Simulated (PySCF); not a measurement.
# AlH2Br (SMILES [AlH2][Br]): levels of theory compared

Aim: a comparison of 3 runs (M06-2X/STO-6G, PBE/STO-6G, UPBE0/STO-6G) of AlH2Br. Input form: a Python script.

Program for the calculation: PySCF 2.14.0.

13 further runs of the same task are left out: 11 for a known fault of the program, 2 set aside as unsound or not needed.

**1. The structure to begin with**

AlH2Br: 4 atoms, total charge 0, spin state singlet. As SMILES, `[AlH2][Br]`. The Al1–H3 distance was set to 1.891 Å, away from the relaxed value.

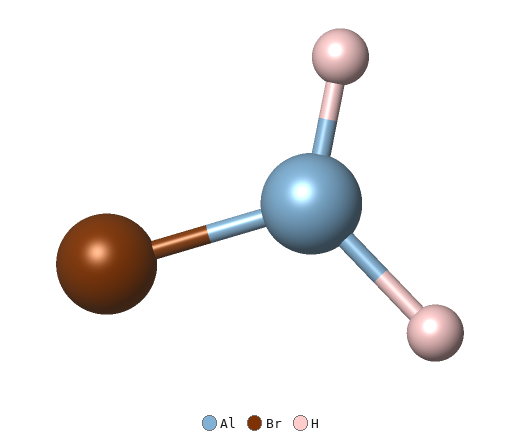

The structure, seen from a chosen angle (aluminium light blue, bromine brown, hydrogen pink).

**2. A single-point energy at M06-2X/STO-6G (run 1)**

run.py

```python
from pyscf import gto, dft

molecule = gto.M(
    atom='Al -0.065629 0.239359 -0.104519; Br 1.767571 0.800659 1.085481; H -0.561600 -1.584800 -0.139200; H -0.837029 1.396759 -0.844619',
    max_memory=1860,
    verbose=4,
    charge=0,
    basis='sto-6g',
)

calc0 = dft.RKS(molecule)
calc0.xc = 'm06-2x'
calc0.grids.level = 5
calc0.conv_tol = 1e-10
calc0.kernel()
if not calc0.converged:
    calc0 = calc0.newton().run(calc0.mo_coeff, calc0.mo_occ)

e_tot = calc0.e_tot
print('Final energy', e_tot)
```

Started as:

```bash
OMP_NUM_THREADS=1 python run.py
```

The log of the run:

```text
PySCF version 2.14.0

[INPUT] num. atoms = 4
[INPUT] num. electrons = 50
[INPUT] charge = 0
[INPUT] spin (= nelec alpha-beta = 2S) = 0
[INPUT] symmetry False subgroup None
[INPUT] Mole.unit = angstrom
[INPUT] Symbol           X                Y                Z      unit          X                Y                Z       unit  Magmom
[INPUT]  1 Al    -0.065629000000   0.239359000000  -0.104519000000 AA   -0.124020835829   0.452322955450  -0.197512284813 Bohr   0.0
[INPUT]  2 Br     1.767571000000   0.800659000000   1.085481000000 AA    3.340225095724   1.513026229168   2.051261803419 Bohr   0.0
[INPUT]  3 H     -0.561600000000  -1.584800000000  -0.139200000000 AA   -1.061270191556  -2.994837962211  -0.263049876539 Bohr   0.0
[INPUT]  4 H     -0.837029000000   1.396759000000  -0.844619000000 AA   -1.581755568319   2.639491972021  -1.596098589604 Bohr   0.0

nuclear repulsion = 125.713697116819
number of shells = 15
number of NR pGTOs = 174
number of NR cGTOs = 29
basis = sto-6g
ecp = {}

******** <class 'pyscf.dft.rks.RKS'> ********
method = RKS
initial guess = minao
damping factor = 0
level_shift factor = 0
DIIS = <class 'pyscf.scf.diis.CDIIS'>
diis_start_cycle = 1
diis_space = 8
diis_damp = 0
SCF conv_tol = 1e-10
SCF conv_tol_grad = None
SCF max_cycles = 50
direct_scf = True
direct_scf_tol = 1e-13
XC library pyscf.dft.libxc version 7.0.0
    S. Lehtola, C. Steigemann, M. J.T. Oliveira, and M. A.L. Marques.,  SoftwareX 7, 1–5 (2018)
XC functionals = m06-2x
    Y. Zhao and D. G. Truhlar.,  Theor. Chem. Acc. 120, 215 (2008)
    Y. Zhao and D. G. Truhlar.,  Theor. Chem. Acc. 120, 215 (2008)
radial grids:
    Treutler-Ahlrichs [JCP 102, 346 (1995); DOI:10.1063/1.469408] (M4) radial grids

becke partition: Becke, JCP 88, 2547 (1988); DOI:10.1063/1.454033
pruning grids: <function nwchem_prune>
grids dens level: 5
symmetrized grids: False
atomic radii adjust function: <function treutler_atomic_radii_adjust>
small_rho_cutoff = 0
Set gradient conv threshold to 1e-05
Initial guess from minao.
tot grids = 134864
init E= -2800.38831925284
  HOMO = -0.370602268653228  LUMO = -0.0526162475782149  gap/eV = 8.65284
cycle= 1 E= -2803.61100145425  delta_E= -3.22  |g|= 0.314  |ddm|= 1.95
  HOMO = -0.152951046701937  LUMO = 0.0923412221269815  gap/eV = 6.67474
cycle= 2 E= -2803.66548195993  delta_E= -0.0545  |g|= 0.169  |ddm|= 1.24
  HOMO = -0.212283092906037  LUMO = 0.160073013183835  gap/eV = 10.13233
cycle= 3 E= -2803.67954733425  delta_E= -0.0141  |g|= 0.017  |ddm|= 0.383
  HOMO = -0.217849603795993  LUMO = 0.158075016391808  gap/eV = 10.22943
cycle= 4 E= -2803.67971020908  delta_E= -0.000163  |g|= 0.00305  |ddm|= 0.0402
  HOMO = -0.216608714913312  LUMO = 0.158518496264926  gap/eV = 10.20773
cycle= 5 E= -2803.67971849934  delta_E= -8.29e-06  |g|= 0.000434  |ddm|= 0.0112
  HOMO = -0.216547093457445  LUMO = 0.158358265985569  gap/eV = 10.20169
cycle= 6 E= -2803.67971871344  delta_E= -2.14e-07  |g|= 7.76e-05  |ddm|= 0.00171
  HOMO = -0.216544900195679  LUMO = 0.15835655137311  gap/eV = 10.20159
cycle= 7 E= -2803.67971872081  delta_E= -7.37e-09  |g|= 1.71e-05  |ddm|= 0.000343
  HOMO = -0.216541715821534  LUMO = 0.158359481045767  gap/eV = 10.20158
cycle= 8 E= -2803.67971872108  delta_E= -2.74e-10  |g|= 1.4e-06  |ddm|= 6.62e-05
  HOMO = -0.216541751730844  LUMO = 0.158359240001362  gap/eV = 10.20158
cycle= 9 E= -2803.67971872109  delta_E= -5.46e-12  |g|= 5.15e-08  |ddm|= 6.5e-06
  HOMO = -0.216541743891906  LUMO = 0.158359203002643  gap/eV = 10.20157
Extra cycle  E= -2803.6797187211  delta_E= -1e-11  |g|= 1.83e-08  |ddm|= 1.7e-07
converged SCF energy = -2803.6797187211
Final energy -2803.6797187210977
```

Run time: 5.1 s. Hardware: 1 thread of Arm Neoverse V2, shared host; peak memory 0.24 GiB.

**3. A single-point energy at PBE/STO-6G (run 2)**

run.py

```python
from pyscf import gto, dft

molecule = gto.Mole()
molecule.atom = '''
Al    -0.065629     0.239359    -0.104519
Br     1.767571     0.800659     1.085481
H     -0.561600    -1.584800    -0.139200
H     -0.837029     1.396759    -0.844619
'''
molecule.verbose = 4
molecule.spin = 0
molecule.max_memory = 1860
molecule.basis = 'sto-6g'
molecule.build()

calc0 = dft.RKS(molecule, xc='pbe')
calc0.conv_tol = 1e-10
calc0.grids.level = 5
calc0.kernel()
if not calc0.converged:
    calc0 = calc0.newton().run(calc0.mo_coeff, calc0.mo_occ)

e_final = calc0.e_tot
print('Final energy', e_final)
```

Started as:

```bash
OMP_NUM_THREADS=1 python run.py
```

The log of the run:

```text
PySCF version 2.14.0

[INPUT] num. atoms = 4
[INPUT] num. electrons = 50
[INPUT] charge = 0
[INPUT] spin (= nelec alpha-beta = 2S) = 0
[INPUT] symmetry False subgroup None
[INPUT] Mole.unit = angstrom
[INPUT] Symbol           X                Y                Z      unit          X                Y                Z       unit  Magmom
[INPUT]  1 Al    -0.065629000000   0.239359000000  -0.104519000000 AA   -0.124020835829   0.452322955450  -0.197512284813 Bohr   0.0
[INPUT]  2 Br     1.767571000000   0.800659000000   1.085481000000 AA    3.340225095724   1.513026229168   2.051261803419 Bohr   0.0
[INPUT]  3 H     -0.561600000000  -1.584800000000  -0.139200000000 AA   -1.061270191556  -2.994837962211  -0.263049876539 Bohr   0.0
[INPUT]  4 H     -0.837029000000   1.396759000000  -0.844619000000 AA   -1.581755568319   2.639491972021  -1.596098589604 Bohr   0.0

nuclear repulsion = 125.713697116819
number of shells = 15
number of NR pGTOs = 174
number of NR cGTOs = 29
basis = sto-6g
ecp = {}

******** <class 'pyscf.dft.rks.RKS'> ********
method = RKS
initial guess = minao
damping factor = 0
level_shift factor = 0
DIIS = <class 'pyscf.scf.diis.CDIIS'>
diis_start_cycle = 1
diis_space = 8
diis_damp = 0
SCF conv_tol = 1e-10
SCF conv_tol_grad = None
SCF max_cycles = 50
direct_scf = True
direct_scf_tol = 1e-13
XC library pyscf.dft.libxc version 7.0.0
    S. Lehtola, C. Steigemann, M. J.T. Oliveira, and M. A.L. Marques.,  SoftwareX 7, 1–5 (2018)
XC functionals = pbe
    J. P. Perdew, K. Burke, and M. Ernzerhof.,  Phys. Rev. Lett. 77, 3865 (1996)
    J. P. Perdew, K. Burke, and M. Ernzerhof.,  Phys. Rev. Lett. 78, 1396 (1997)
    J. P. Perdew, K. Burke, and M. Ernzerhof.,  Phys. Rev. Lett. 77, 3865 (1996)
    J. P. Perdew, K. Burke, and M. Ernzerhof.,  Phys. Rev. Lett. 78, 1396 (1997)
radial grids:
    Treutler-Ahlrichs [JCP 102, 346 (1995); DOI:10.1063/1.469408] (M4) radial grids

becke partition: Becke, JCP 88, 2547 (1988); DOI:10.1063/1.454033
pruning grids: <function nwchem_prune>
grids dens level: 5
symmetrized grids: False
atomic radii adjust function: <function treutler_atomic_radii_adjust>
small_rho_cutoff = 0
Set gradient conv threshold to 1e-05
Initial guess from minao.
tot grids = 134864
init E= -2800.13012138507
  HOMO = -0.355049210060121  LUMO = -0.0899118893550935  gap/eV = 7.21475
cycle= 1 E= -2803.05403047926  delta_E= -2.92  |g|=  0.4  |ddm|= 2.05
  HOMO = -0.0513744424005201  LUMO = 0.02004368444321  gap/eV = 1.94339
cycle= 2 E= -2802.77034016016  delta_E= 0.284  |g|= 0.936  |ddm|= 2.61
  HOMO = -0.125293710234103  LUMO = 0.08289025364284  gap/eV = 5.66497
cycle= 3 E= -2803.14724354137  delta_E= -0.377  |g|= 0.038  |ddm|= 1.74
  HOMO = -0.118408762549298  LUMO = 0.0855420925333577  gap/eV = 5.54979
cycle= 4 E= -2803.14748688225  delta_E= -0.000243  |g|= 0.0217  |ddm|= 0.125
  HOMO = -0.123067031325532  LUMO = 0.0840140308548286  gap/eV = 5.63496
cycle= 5 E= -2803.14779678654  delta_E= -0.00031  |g|= 0.00475  |ddm|= 0.0663
  HOMO = -0.123279605054653  LUMO = 0.0843450635028931  gap/eV = 5.64976
cycle= 6 E= -2803.14781034226  delta_E= -1.36e-05  |g|= 0.00105  |ddm|= 0.0132
  HOMO = -0.123323764601756  LUMO = 0.0844186042783575  gap/eV = 5.65296
cycle= 7 E= -2803.14781103919  delta_E= -6.97e-07  |g|= 4.4e-05  |ddm|= 0.00272
  HOMO = -0.12333528138874  LUMO = 0.0844238615221081  gap/eV = 5.65341
cycle= 8 E= -2803.14781104038  delta_E= -1.19e-09  |g|= 2.6e-06  |ddm|= 0.000115
  HOMO = -0.123335237333078  LUMO = 0.0844246913681354  gap/eV = 5.65344
cycle= 9 E= -2803.14781104039  delta_E= -5.46e-12  |g|= 1.92e-07  |ddm|= 7.24e-06
  HOMO = -0.123335161245983  LUMO = 0.0844246669308195  gap/eV = 5.65343
Extra cycle  E= -2803.14781104039  delta_E= -1.82e-12  |g|= 2.17e-07  |ddm|= 1.08e-06
converged SCF energy = -2803.14781104039
Final energy -2803.1478110403914
```

Run time: 3.9 s. Hardware: 1 thread of Arm Neoverse V2, shared host; peak memory 0.24 GiB.

**4. A single-point energy at UPBE0/STO-6G (run 3)**

run.py

```python
from pyscf import gto, dft

mol = gto.Mole()
mol.atom = '''
Al    -0.124021     0.452323    -0.197512
Br     3.340225     1.513026     2.051262
H     -1.061270    -2.994838    -0.263050
H     -1.581756     2.639492    -1.596099
'''
mol.max_memory = 1860
mol.charge = 0
mol.spin = 0
mol.basis = 'sto-6g'
mol.unit = 'bohr'
mol.verbose = 4
mol.build()

myscf = dft.UKS(mol)
myscf.xc = 'pbe0'
myscf.conv_tol = 1e-10
myscf.grids.level = 5
myscf.kernel()
if not myscf.converged:
    myscf = myscf.newton().run(myscf.mo_coeff, myscf.mo_occ)
for _ in range(3):
    mo, _, stable, _ = myscf.stability(return_status=True)
    if stable:
        break
    myscf.kernel(myscf.make_rdm1(mo, myscf.mo_occ))

e_tot = myscf.e_tot
print(f'total energy: {e_tot:.8f} hartree')
```

Started as:

```bash
OMP_NUM_THREADS=1 python run.py
```

The log of the run:

```text
PySCF version 2.14.0

[INPUT] num. atoms = 4
[INPUT] num. electrons = 50
[INPUT] charge = 0
[INPUT] spin (= nelec alpha-beta = 2S) = 0
[INPUT] symmetry False subgroup None
[INPUT] Mole.unit = bohr
[INPUT] Symbol           X                Y                Z      unit          X                Y                Z       unit  Magmom
[INPUT]  1 Al    -0.065629086876   0.239359023575  -0.104518849283 AA   -0.124021000000   0.452323000000  -0.197512000000 Bohr   0.0
[INPUT]  2 Br     1.767570949345   0.800658878729   1.085481104026 AA    3.340225000000   1.513026000000   2.051262000000 Bohr   0.0
[INPUT]  3 H     -0.561599898633  -1.584800019997  -0.139200065333 AA   -1.061270000000  -2.994838000000  -0.263050000000 Bohr   0.0
[INPUT]  4 H     -0.837029228436   1.396759014806  -0.844619217172 AA   -1.581756000000   2.639492000000  -1.596099000000 Bohr   0.0

nuclear repulsion = 125.713697499768
number of shells = 15
number of NR pGTOs = 174
number of NR cGTOs = 29
basis = sto-6g
ecp = {}

[... 74 lines left out ...]
converged SCF energy = -2803.38394026322  <S^2> = 5.0022209e-12  2S+1 = 1
[... 2 lines left out ...]
total energy: -2803.38394026 hartree
```

Wall time 17 s (1 thread of Arm Neoverse V2, shared host); peak memory 0.35 GiB.

**5. All runs side by side**

```
run          level  follow instability   energy (Eh)  dipole moment (D)  HOMO energy (eV)  LUMO energy (eV)  wall time
  1  M06-2X/STO-6G                   –  -2803.679719               2.19             -5.89              4.31      5.1 s
  2     PBE/STO-6G                   –  -2803.147811               1.78             -3.36              2.30      3.9 s
  3   UPBE0/STO-6G                 yes  -2803.383940               2.07             -4.71              3.38       17 s
```

**6. Outcome**

```
            quantity           value
 run 3: total energy  -2803.38394 Eh
run 3: dipole moment          2.07 D
  run 3: HOMO energy        -4.71 eV
  run 3: LUMO energy         3.38 eV
run 3: HOMO–LUMO gap         8.09 eV
```

**Reading.** The dipole moment (its size) runs from 1.78 D (PBE/STO-6G) to 2.19 D (M06-2X/STO-6G). The HOMO–LUMO gap runs from 5.65 eV (PBE/STO-6G) to 10.20 eV (M06-2X/STO-6G). Totals of different functionals can't be ranked against each other. In runs 1, 2, 3 the basis is minimal, so the values are rough. All runs together took 26 s, the longest 17 s.
